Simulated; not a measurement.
## Run report: MoS₂, field-gradient calculation

- system: MoS₂ (6 atoms in the cell)
- method: DFT, PBE, PAW with the program's default frozen-core files, scalar-relativistic, no spin polarisation

The structure derives from an entry of the Crystallography Open Database. It belongs to a series of runs on one base structure; here: equal xy, yz and zx shear strains of -3 %, PAW files. Figures and captions count atoms from 1; the log counts them from 0 in places.

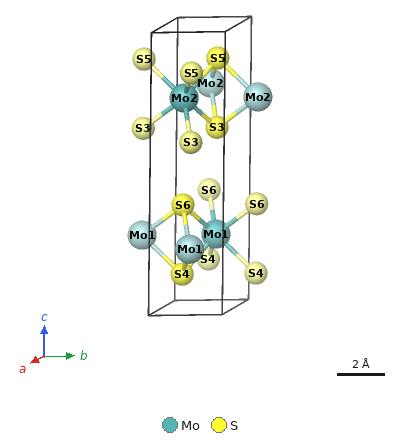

The structure as given in the input (ball-and-stick view of the cell of the calculation, seen slightly off an axis; neighbours outside the cell are drawn fainter; atoms are numbered from 1 in the order of the input). Near neighbours in the crystal (not all of them lie inside the picture): Mo has 6 S at 2.30 to 2.40 Å; S has 3 Mo at 2.30 to 2.40 Å.

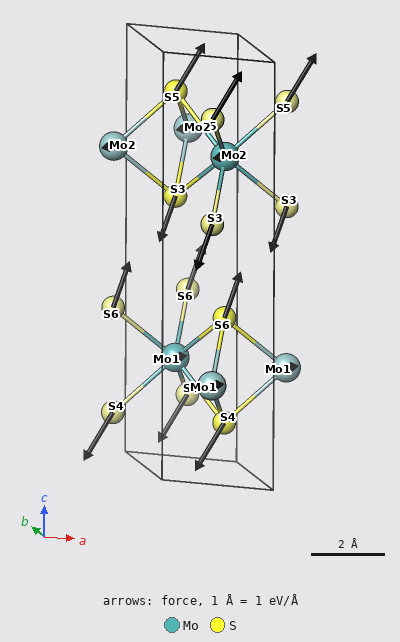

Forces on the atoms as black arrows (ball-and-stick view of the cell of the calculation, seen slightly off an axis; neighbours outside the cell are drawn fainter; atoms are numbered from 1 in the order of the input). The largest act on S4, S5 (1.57 eV/Å); S3, S6 (1.37 eV/Å). The geometry is not a stationary point of this energy.

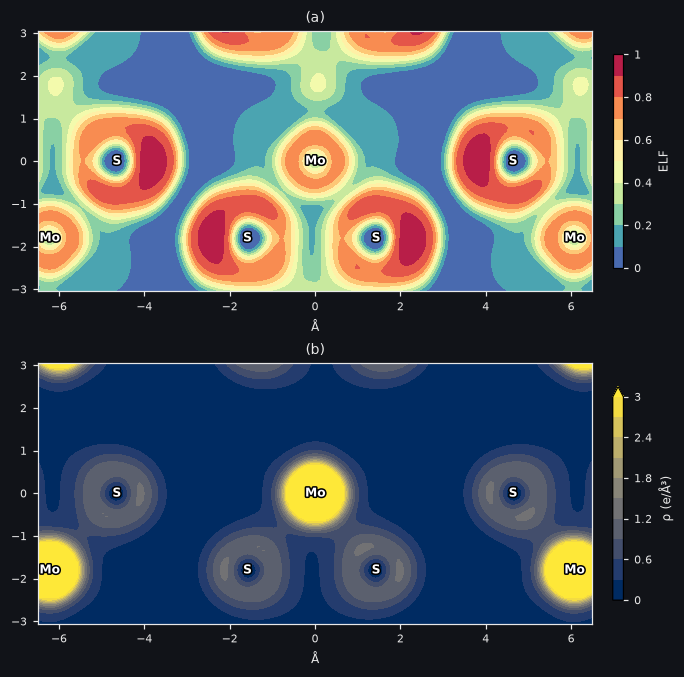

(a) ELF; (b) valence electron density on the (11̄0) plane of the conventional cell. Atoms in the plane: Mo and S. Mo–S (2.30 Å): ρ at the midpoint is about 0.74 e/Å³; the ELF is about 0.45 at the midpoint. Mo–S (2.40 Å): ρ at the midpoint is about 0.62 e/Å³; the ELF is about 0.45 at the midpoint. Away from the nuclei the density in this plane falls to 0.01 e/Å³ at its lowest. The strong features right at Mo lie inside the PAW spheres (semicore, d or f shells) and say nothing about bonding. In a PAW calculation such maps are meaningful between the atoms, not at the nuclei.

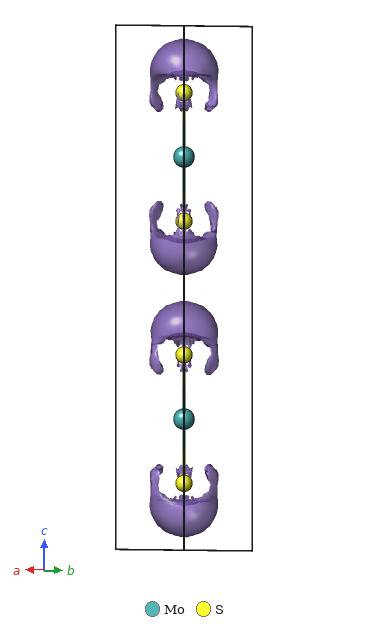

Isosurface of the electron localisation function at 0.85 (purple), seen along [110]. Only the valence region is drawn (cores and ρ < 0.01 e/Å³ removed). Sticks mark near contacts. The outline is the cell set on symmetry axes. Along the contacts the grid gives the following. Mo–S (2.30 Å): the ELF is about 0.45 at the midpoint. Mo–S (2.37 Å): the ELF is about 0.45 at the midpoint.

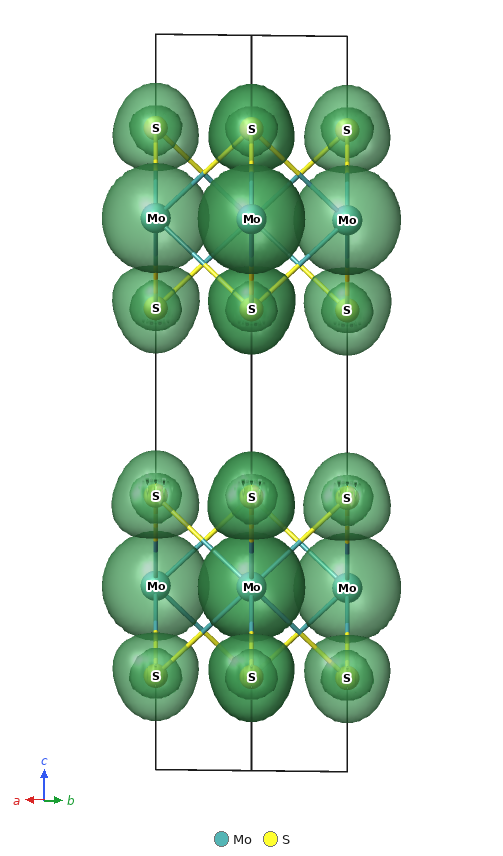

Isosurface of the valence charge density (pseudo) at 1 e/Å³ (green), seen along [110]. Sticks mark near contacts. The outline is the cell set on symmetry axes. At this value the density breaks into separate islands; it holds about 45 % of the electrons treated as valence (semicore included). It is pinched off along the Mo–S (2.30 Å) and Mo–S (2.37 Å) contacts. On the grid the lowest density along these lines, outside the cores, is 0.74 e/Å³ (Mo–S, 2.30 Å) and 0.64 e/Å³ (Mo–S, 2.37 Å).

These pictures come from the run below.

## Input
```yaml
crystal:
  lattice:
    - [3.1610016016, -0.047415024, -0.047415024]
    - [-1.6215634161, 2.7612152004, -0.0173551033]
    - [-0.184425, -0.184425, 12.295]
  atoms:
    - { symbol: Mo, position: [0.3333333333, 0.6666666667, 0.25] }
    - { symbol: Mo, position: [0.6666666667, 0.3333333333, 0.75] }
    - { symbol: S, position: [0.3333333333, 0.6666666667, 0.6275] }
    - { symbol: S, position: [0.6666666667, 0.3333333333, 0.1275] }
    - { symbol: S, position: [0.3333333333, 0.6666666667, 0.8725] }
    - { symbol: S, position: [0.6666666667, 0.3333333333, 0.3725] }
kpoints:
  mp_grid: { grid: [10, 10, 3] }
scf:
  occupations: { method: fermi_dirac, width: 0.03 }
hamiltonian:
  xc: pbe
  pseudopotentials: { kind: paw }
output:
  forces: true
  stress: true
  eigenvalues: true
  efg: { contact_densities: true }
  write_density: true
  write_potential: true
  elf: true
  volumetric_format: npy
```

Run as:
```bash
dft run input.yaml --threads 2 --pin off --max-ram 6144MiB --backend cpu --events-out ev --progress --plain --runs-dir out
```

## What the program printed
```
Mo: output.efg is read without spin–orbit coupling, which moves field gradients at and beside such atoms by some per cent and up to a factor of two; PAW files take it under magnetization.noncollinear and magnetization.spin_orbit
Engine: dft, aarch64-unknown-linux-gnu
Pseudopotentials: kind: paw
Pseudopotential: Mo, paw, valence charge 14, recommended cutoff 420 eV (normal), Mo.paw
Pseudopotential: S, paw, valence charge 6, recommended cutoff 420 eV (normal), S.paw
Functional definition: PBE
  parameter kappa = 0.804
  parameter beta = 0.06672455060314922
  exchange = pbe_x(kappa = kappa, mu = beta*pi^2/3)
  correlation = pbe_c(beta = beta)
Crystal: 6 atoms, lattice volume = 106.319 Å³
Basis set: ecut = 420 eV, 2083 PW (Γ), exchange–correlation on 48×48×180 points (8 copies of the dense FFT grid, shifted against one another)
Bands: 32, of which v1, the nominal top of the filled ones, is band 26 counted from 1 (25 counted from 0)
Symmetry: 2 space group operations
Space group: P-1 (ITA 2), of the structure as read, at distance tolerance 4.7e-5 Å
k-points: 152 of 300
Non-local potential: Mo, projectors of the file, l = 0: 3, l = 1: 2, l = 2: 2, l = 3: 1
Non-local potential: S, projectors of the file, l = 0: 2, l = 1: 2, l = 2: 2
PAW form: soft (Blöchl's): semilocal exchange-correlation on the pseudo side does not see the compensation charge
PAW one-centre angular grid: Mo, 590 points (default); XC on 64 Gauss nodes
PAW one-centre angular grid: S, 110 points (default); XC on 64 Gauss nodes
Initial density: superposition of atomic densities (neutral atoms: chi_scale 0, normalization atom), corrected by the library's trained network
Initial wavefunctions: pseudopotential atomic-orbital guess
Functional: x = pbe(κ = 0.804, μ = 0.2195149727645171), c = pbe(β = 0.06672455060314922)
SCF iter   1: F=—  HF=-13525.253152 eV  |F-HF|=—  |Δ(HF+E_count)|=         —  Δρ=5.70e-3  dr2=7.88e-3  ethr=1.77e-3  ⟨swp⟩=7.4  Hψ=22272  notcnv=0
preconditioner: auto → Resta (q_TF=auto, 2.422 Å⁻¹)  ε∞=8.3  [insulator: Δε(μ)=0.809 eV  Ē_g=7.977 eV  σ=0.030 eV  W_gap=1.00  n_scr=26 (ndim 8)  ℏωp=21.6 eV  f_vac=0.023  D(μ)=0.00/eV (n_scr^D=0)  ε∞_Penn≈8.3]
SCF iter   2: F=—  HF=-13525.260152 eV  |F-HF|=—  |Δ(HF+E_count)|=   7.00e-3  Δρ=3.21e-3  dr2=2.43e-3  ethr=1.52e-5  ⟨swp⟩=2.2  Hψ=9686  notcnv=0  defer=132
SCF iter   3: F=—  HF=-13525.264923 eV  |F-HF|=—  |Δ(HF+E_count)|=   4.77e-3  Δρ=4.37e-4  dr2=2.82e-4  ethr=4.67e-6  ⟨swp⟩=2.0  Hψ=7744  notcnv=0  defer=132
SCF iter   4: F=—  HF=-13525.264916 eV  |F-HF|=—  |Δ(HF+E_count)|=   7.48e-6  Δρ=1.20e-4  dr2=2.05e-5  ethr=5.43e-7  ⟨swp⟩=2.0  Hψ=6742  notcnv=0  defer=132
SCF iter   5: F=—  HF=-13525.264813 eV  |F-HF|=—  |Δ(HF+E_count)|=   1.03e-4  Δρ=4.62e-5  dr2=1.80e-6  ethr=3.94e-8  ⟨swp⟩=2.1  Hψ=6613  notcnv=0  defer=132
SCF iter   6: F=—  HF=-13525.264815 eV  |F-HF|=—  |Δ(HF+E_count)|=   2.55e-6  Δρ=9.97e-6  dr2=2.20e-7  ethr=3.46e-9  ⟨swp⟩=2.0  Hψ=7226  notcnv=0  defer=132
SCF iter   7: F=-13525.264815 eV  HF=-13525.264815 eV  |F-HF|=2.02e-8  |Δ(HF+E_count)|=   1.44e-7  Δρ=4.82e-6  dr2=7.60e-8  ethr=1.92e-10  ⟨swp⟩=12.6  Hψ=33552  notcnv=0
SCF 1 converged in 7 iterations: F = -13525.264815 eV  dr2 = 7.60e-8
  greatest PAW one-centre occupation: 0.998 electrons in one spin orbital (limit 2), on the Mo atom at site 1 (counted from 0), in its partial waves of l = 0
SCF converged after 7 iterations
Free energy (F): -13525.264815 eV
Harris-Foulkes:  -13525.264815 eV  (|F-HF|=2.02e-8)
Internal energy: -13525.264815 eV  (E = F + TS)
E sigma→0 (E₀):  -13525.264815 eV
Entropy (-TS):   -0.000000 eV (-0.000 meV/atom)
Fermi energy:    11.561114 eV
--- Per-component energies (eV) ---
  E_band       = -311.094564
  E_kinetic    = 1320.352822
  E_local      = -4079.055539  (includes V_loc(G=0)·N_el)
  E_nonlocal   = 399.100345
  E_hartree    = 1584.893642
  E_xc         = -759.836514
  E_vxc        = -813.792541  (∫ρ·V_xc dr)
  E_paw        = -8803.716587  (= ΣΔE_a)
  E_vpaw       = -307.478906  (= ΣTr[D̂ρ^β])
  E_aug_tail   = 0.000080  (compensation charges beyond the density's cutoff)
  E_ewald      = -3187.003066
  E_smearing   = -0.000000  (= −TS)
  E_closure    = -0.000000  (closes the sum)
  Σ components = -13525.264815   (vs F -13525.264815, Δ=0.00e0)
--- Forces (eV/Å), atoms counted from 1 ---
  atom   1  Mo     0.35144178     0.01631923     0.07782589
  atom   2  Mo    -0.35144178    -0.01631923    -0.07782589
  atom   3  S     -0.33164462    -0.50300304    -1.23305061
  atom   4  S     -0.69166729    -0.51938543    -1.31296474
  atom   5  S      0.69166729     0.51938543     1.31296474
  atom   6  S      0.33164462     0.50300304     1.23305061
  max |Σ_I F_I| component: 1.11e-16 eV/Å
--- Stress (GPa, compression-positive) ---
        7.163451       2.796199       4.750541
        2.796199       7.227137       4.744814
        4.750541       4.744815      13.779451
  P = ⅓ Tr σ = 9.3900 GPa (93.900 kbar)
--- PAW observables at the nuclei: V_zz in 10²¹ V/m², potentials from the cell's mean, atoms counted from 1 ---
  atom   1  Mo V_zz =   -10.040271   η = 0.2250   by run symmetry: allowed
            electrostatic potential = -6351.401001 V   contact ρ = 595256.775839 e/Å³
  atom   2  Mo V_zz =   -10.040271   η = 0.2250   by run symmetry: allowed
            electrostatic potential = -6351.401001 V   contact ρ = 595256.775839 e/Å³
  atom   3  S  V_zz =    -6.316795   η = 0.1317   by run symmetry: allowed
            electrostatic potential = -1636.865467 V   contact ρ = 19770.838008 e/Å³
  atom   4  S  V_zz =    -6.433802   η = 0.1351   by run symmetry: allowed
            electrostatic potential = -1636.866946 V   contact ρ = 19770.835167 e/Å³
  atom   5  S  V_zz =    -6.433802   η = 0.1351   by run symmetry: allowed
            electrostatic potential = -1636.866946 V   contact ρ = 19770.835167 e/Å³
  atom   6  S  V_zz =    -6.316795   η = 0.1317   by run symmetry: allowed
            electrostatic potential = -1636.865467 V   contact ρ = 19770.838008 e/Å³
--- Band table (eV; the first three rows and the last of 152) ---
  k-point 0: bands = ["-50.4740", "-50.4740", "-24.6509", "-24.6508", "-24.4507", "-24.4507", "-24.4071", "-24.4071", "-4.1434", "-3.9361", "-2.6949", "-2.3240", "4.0103", "4.9130", "7.2000", "7.2091", "7.4236", "7.5424", "7.8485", "8.5284", "8.5613", "8.6158", "8.6598", "9.8771", "10.0684", "11.1899", "12.9834", "13.0132", "13.2078", "13.2631", "13.4629", "13.5779"]
  k-point 1: bands = ["-50.4740", "-50.4740", "-24.6509", "-24.6509", "-24.4507", "-24.4507", "-24.4071", "-24.4071", "-4.0990", "-3.9968", "-2.5951", "-2.4112", "4.1986", "4.6377", "7.2021", "7.2068", "7.4971", "7.5346", "8.1919", "8.5392", "8.5504", "8.6188", "8.6555", "9.0828", "10.6689", "11.0656", "12.9769", "13.0159", "13.2150", "13.2598", "13.4903", "13.5480"]
  k-point 2: bands = ["-50.4699", "-50.4699", "-24.6428", "-24.6428", "-24.4776", "-24.4776", "-24.4305", "-24.4305", "-3.9883", "-3.7830", "-2.6323", "-2.2789", "4.1768", "5.0706", "7.0105", "7.0295", "7.2591", "7.5638", "7.6398", "8.1021", "8.3356", "8.3790", "8.8725", "9.9362", "10.1435", "10.8725", "12.9192", "12.9701", "13.2034", "13.2674", "13.3837", "13.3854"]
  k-point 151: bands = ["-50.4348", "-50.4348", "-24.8469", "-24.8469", "-24.5707", "-24.5707", "-24.4925", "-24.4925", "-2.1901", "-2.1475", "-1.9280", "-1.8888", "4.2356", "4.3634", "5.3266", "5.4003", "5.9440", "6.1957", "7.0516", "7.0938", "8.4305", "8.5217", "9.3394", "9.4049", "9.5781", "9.6601", "12.5740", "12.5966", "13.1052", "13.1861", "14.2396", "14.6180"]
```

## File rho_z.tsv
```
# z_ang	rho[e/angstrom^3]
# format = dft-planar-average/11
# lattice	3.161001602	-0.047415024	-0.047415024
# lattice	-1.621563416	2.761215200	-0.017355103
# lattice	-0.184425000	-0.184425000	12.295000000
# sites	6
# site	42	-0.073481327	1.778898876	3.046374923
# site	42	1.428494513	0.750476301	9.183854950
# site	16	-0.143101765	1.709278438	7.687737423
# site	16	1.543299075	0.865280863	1.530217450
# site	16	-0.188285890	1.664094313	10.700012423
# site	16	1.498114950	0.820096738	4.542492450
0.000000	4.169586e-2
0.136642	4.565870e-2
0.273284	5.808384e-2
0.409926	8.081677e-2
0.546567	1.164689e-1
0.683209	1.673503e-1
0.819851	2.319386e-1
0.956493	3.014973e-1
1.093135	3.618688e-1
1.229777	4.020158e-1
1.366418	4.237295e-1
1.503060	4.402566e-1
1.639702	4.637261e-1
1.776344	4.927363e-1
1.912986	5.158903e-1
2.049628	5.264135e-1
2.186270	5.380122e-1
2.322911	5.875332e-1
2.459553	7.056383e-1
2.596195	8.858592e-1
2.732837	1.082293e0
2.869479	1.237503e0
3.006121	1.318395e0
3.142762	1.318397e0
3.279404	1.237543e0
3.416046	1.082409e0
3.552688	8.860064e-1
3.689330	7.057212e-1
3.825972	5.874958e-1
3.962614	5.378772e-1
4.099255	5.262513e-1
4.235897	5.157673e-1
4.372539	4.926857e-1
4.509181	4.637460e-1
4.645823	4.403224e-1
4.782465	4.238104e-1
4.919106	4.020870e-1
5.055748	3.619176e-1
5.192390	3.015222e-1
5.329032	2.319443e-1
5.465674	1.673426e-1
5.602316	1.164525e-1
5.738957	8.079542e-2
5.875599	5.806018e-2
6.012241	4.563429e-2
6.148883	4.167132e-2
6.285525	4.563429e-2
6.422167	5.806018e-2
6.558809	8.079542e-2
6.695450	1.164525e-1
6.832092	1.673426e-1
6.968734	2.319443e-1
7.105376	3.015222e-1
7.242018	3.619176e-1
7.378660	4.020870e-1
7.515301	4.238104e-1
7.651943	4.403224e-1
7.788585	4.637460e-1
7.925227	4.926857e-1
8.061869	5.157673e-1
8.198511	5.262513e-1
8.335153	5.378772e-1
8.471794	5.874958e-1
8.608436	7.057212e-1
8.745078	8.860064e-1
8.881720	1.082409e0
9.018362	1.237543e0
9.155004	1.318397e0
9.291645	1.318395e0
9.428287	1.237503e0
9.564929	1.082293e0
9.701571	8.858592e-1
9.838213	7.056383e-1
9.974855	5.875332e-1
10.111497	5.380122e-1
10.248138	5.264135e-1
10.384780	5.158903e-1
10.521422	4.927363e-1
10.658064	4.637261e-1
10.794706	4.402566e-1
10.931348	4.237295e-1
11.067989	4.020158e-1
11.204631	3.618688e-1
11.341273	3.014973e-1
11.477915	2.319386e-1
11.614557	1.673503e-1
11.751199	1.164689e-1
11.887841	8.081677e-2
12.024482	5.808384e-2
12.161124	4.565870e-2
```

## Summary

| quantity | value |
| --- | --- |
| outcome | converged |
| space group (tolerance 0.01 Å) | P-1 (2) |
| electrons treated | 52 |
| free energy | −13525.2648 eV |
| Fermi energy | 11.561 eV |
| pressure | 9.39 GPa |
| field gradient V_zz (10²¹ V/m²) | Mo −10.04, Mo −10.04, S −6.32, S −6.43, S −6.43, S −6.32 |
| largest force (length of the vector) | 1.572 eV/Å |
| hardware | 2 threads of Arm Neoverse V2, 24 GiB of memory available, shared host |
| wall time | 19 s (CPU time 38 s) |
| peak memory | 0.66 GiB |

## Notes

Warnings of the run: the field gradients leave out spin–orbit coupling.
